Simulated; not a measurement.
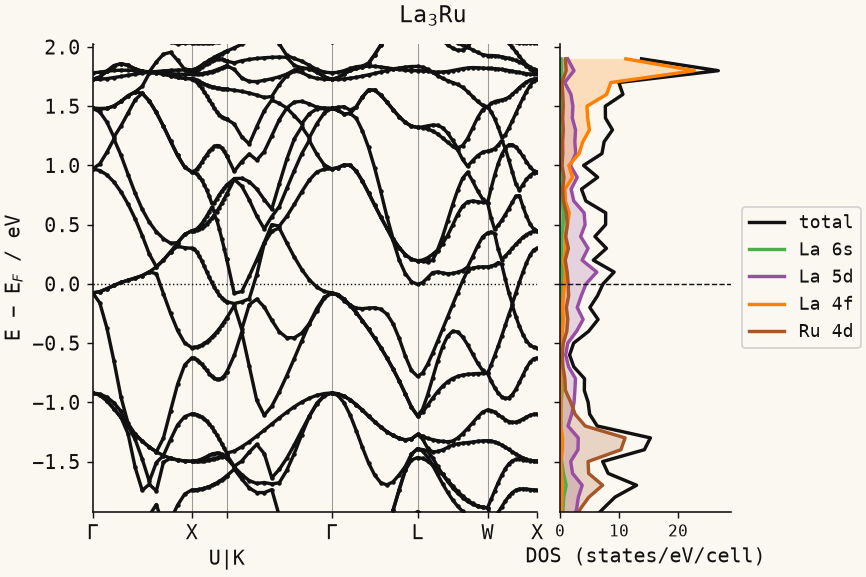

Band structure and density of states. Energies are counted from the Fermi level. The partial curves are projected on Löwdin-orthogonalised atomic shells.

The material is La$_{3}$Ru, space group Fm-3m (No. 225), 4 atoms in the cell.

Method: DFT PBE, scalar-relativistic, plane waves, PAW, no spin polarisation, 10×10×10 k mesh, 420 eV cutoff, Gaussian smearing of 0.1 eV.

Q: Does this material conduct, going by its bands?

A: A metal: bands cross the Fermi level along this path.

Q: What is the density of states at the Fermi level?

A: The density of states at the Fermi level is about 6.7 per eV and cell (mean within 0.25 eV), or 1.7 per atom.

Q: Which states dominate at the Fermi level?

A: By projected weight, the states within 0.3 eV of the Fermi level are La 5d (65 %) and Ru 4d (20 %).

The structure is an invented one, so it need not be a known or stable phase. The run has no spin polarisation, and a density of states this high at the Fermi level may favour a magnetic state.

Run time: the PBE single point behind this (4 atoms in its input) took 48 s (wall time) on one thread of Arm Neoverse V1, with a peak memory of 0.48 GiB. Command: `dft run input.yaml --threads 1 --pin off --max-ram 2048MiB --backend cpu --events-out ev --progress --plain --runs-dir out`. The host was shared, and the program was a development build.
